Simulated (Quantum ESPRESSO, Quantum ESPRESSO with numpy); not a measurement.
# PbSe (Clausthalite): pressure against V/V0, fitted and tested on a withheld row

System: PbSe (Clausthalite), 1 Pb and 1 Se in the cell, space group Fm-3m. Cell as run: a = 4.268, b = 4.268, c = 4.268 Å, angles 60.0, 60.0, 60.0°, 2 atoms. From the study “PbSe (Clausthalite): band edges against volume”.

Method: DFT LDA, scalar-relativistic, plane waves, GBRV ultrasoft pseudopotentials (Quantum ESPRESSO 7.5). Settings shared by all rows: cutoff 40 Ry, 8×8×8 k-mesh, Gaussian occupations. Semilocal functionals usually give gaps that are too small, and light masses that are too light along with them. Spin–orbit coupling is left out, which can shift and split bands of the heavier elements.

Symmetry fixes shape and sites; hole masses are thermal values and scatter by a few per cent.

Computed values, one withheld:

```tsv
V/V0	pressure (GPa)
0.98	1.11
1	?
1.02	-1.08
1.04	-2.09
1.06	-2.98
```

Choose a law, fit it, and give the withheld pressure (V/V0 = 1).

**Law.** The bulk modulus is B = −dP/d ln V, and it changes with volume, so the pressure is fitted as a parabola in u = ln(V/1.02). In symbols, P = c0 + c1 u + c2 u², with pressure in GPa.

**Fit.** Least squares on 4 rows gives c0 = -1.0911, c1 = -52.1029 and c2 = 74.0266.

```tsv
V/V0	u	computed	fit	computed − fit
0.98	-0.040005	1.11	1.112	-0.002
1.02	0	-1.08	-1.091	0.011
1.04	0.019418	-2.09	-2.075	-0.015
1.06	0.038466	-2.98	-2.986	0.006
```

At V = 1.02, where u = 0, the slope gives B = −dP/d ln V = 52.1 GPa. The fit crosses zero pressure at u = -0.0204, V = 0.9995.

**Prediction.** At V/V0 = 1, u = -0.019803, so the law predicts -0.030 GPa. The computed value is 0.03 GPa, 0.060 above the prediction. The row lies between fitted rows, so this is an interpolation.

So the prediction fails: the law follows the fitted rows but not this one.

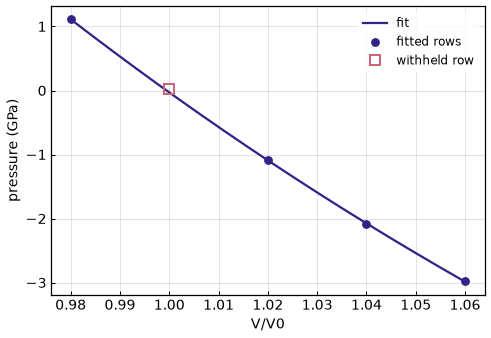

The rows, the fitted law and the withheld row.

Measured cost of this study's runs, whether or not they are used above (Quantum ESPRESSO's pw.x, LDA, PbSe, 2 atoms, cutoff 40 Ry), all on 4 MPI ranks of AMD EPYC 9R14 (Zen 4), shared host:

| run | k-mesh | dense mesh | runs | wall time |
| --- | --- | --- | --- | --- |
| SCF | 6×6×6 | – | 1 | 3.9 s |
| cell relaxation | 8×8×8 | – | 1 | 18 s |
| SCF | 8×8×8 | – | 10 | 4.1 to 5.9 s each |
| states at fixed density | 14×14×14 | 14×14×14 | 9 | 11 to 15 s each |
| bands at fixed density | – | – | 18 | 5.5 to 11 s each |

Each time is that of one step. Some steps read the files of earlier runs, which need not all be listed here.

[Launcher and loader lines and one remark on files are left out of these logs.]

[Logs are printed without paths, hosts, clocks, repeated set-up lines and the standing remarks that a program may print on its own settings, such as how far it seeks lower states.]

[Hosts, paths, dates, database ids (printed as entryN), source tags and the programs' standing remarks are cut or masked in the printed files.]
